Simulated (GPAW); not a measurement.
# X-ray absorption near the Ag L₃ edge of CdAg: what the core hole does

CdAg, cubic, space group Pm3̄m (No. 221); a = 3.330 Å. The absorbing Ag atom has eight Cd at 2.88 Å and six Ag at 3.33 Å as nearest neighbours. The Ag L₃ edge was computed with LDA in GPAW, from dipole transitions into the empty bands. The lines are broadened by a Gaussian of 2.4 eV full width that widens to 3.5 eV at 25 eV.

Both curves are for the same site and scaled to the same mean over the first 20 eV, so a change of the whole doesn't show. Each counts energy from its own Fermi level.

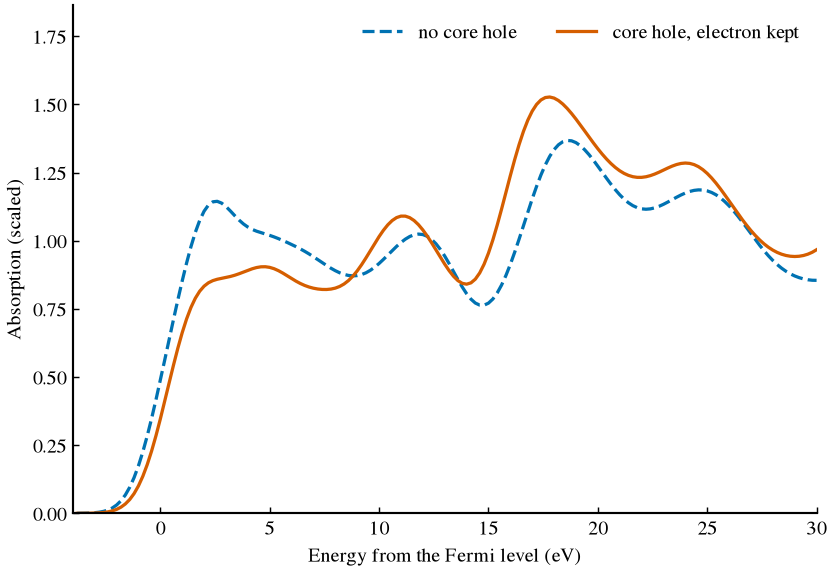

With the hole, the first 6 eV of the scaled curve hold 19 % less weight than without it. Point by point the curves differ by up to 23 % of the greatest height. In a metal the hole can pull levels below the Fermi level, where they fill and no longer absorb. Only the L₃ part is shown: the L₂ edge isn't added. Only 5.8 Å part a hole from its images, so a larger cell could change the shape somewhat.

What the underlying runs cost (GPAW, LDA, CdAg, cutoff 500 eV), all on 4 MPI ranks of Arm Neoverse V2, shared host:

| run | atoms | k-mesh | spectrum's k-mesh | empty bands | core hole | wall time |
| --- | --- | --- | --- | --- | --- | --- |
| SCF | 2 | 7×7×7 | – | – | – | 5.2 s |
| core-level spectrum | 2 | 10×10×10 | 9×9×9 | 25 | – | 25 s |
| core-level spectrum | 8 | 5×5×5 | 7×7×7 | 91 | XCH | 84 s |
